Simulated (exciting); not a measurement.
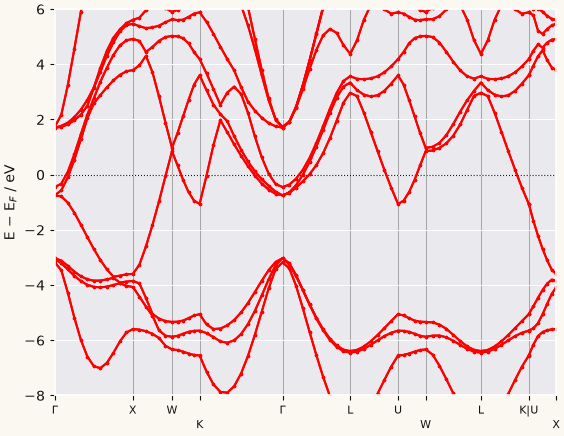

Band structure. Energies are counted from the Fermi level.

Q: Which Bravais lattice do the labels of the path belong to?

A: A face-centred cubic lattice: the path Γ–X–W–K–Γ–L–U–W–L–K|U–X runs through the special points of its Brillouin zone.

Structure: rocksalt HfN, space group Fm-3m (No. 225), 2 atoms in the primitive cell; cubic a = 4.512 Å.

Method: LDA, all-electron LAPW+lo, shipped species files, valence relativity iora*, spin-orbit coupling, no magnetisation, 7×7×7 k mesh, Fermi-Dirac smearing of 0.05 eV (exciting sodium).

Q: Metal, semiconductor or insulator?

A: A metal: 6 spinor bands cross the Fermi level along this path (the two partners of a degenerate pair count as two).

Q: Which levels at K lie nearest to the Fermi level?

A: At K the nearest levels lie 1.06 eV below and 3.60 eV above the Fermi level.

The k mesh is thin for a metal, so its Fermi level is uncertain by some hundredths of an eV. Bands are joined in order of energy, so crossings between the computed points show as kinks or gaps.

The LDA band structure with spin-orbit coupling behind this (2 atoms in its input) needed 2.7 min on one thread of Arm Neoverse V1. The command was `OMP_NUM_THREADS=1 exciting_smp`. The host was shared with other jobs.
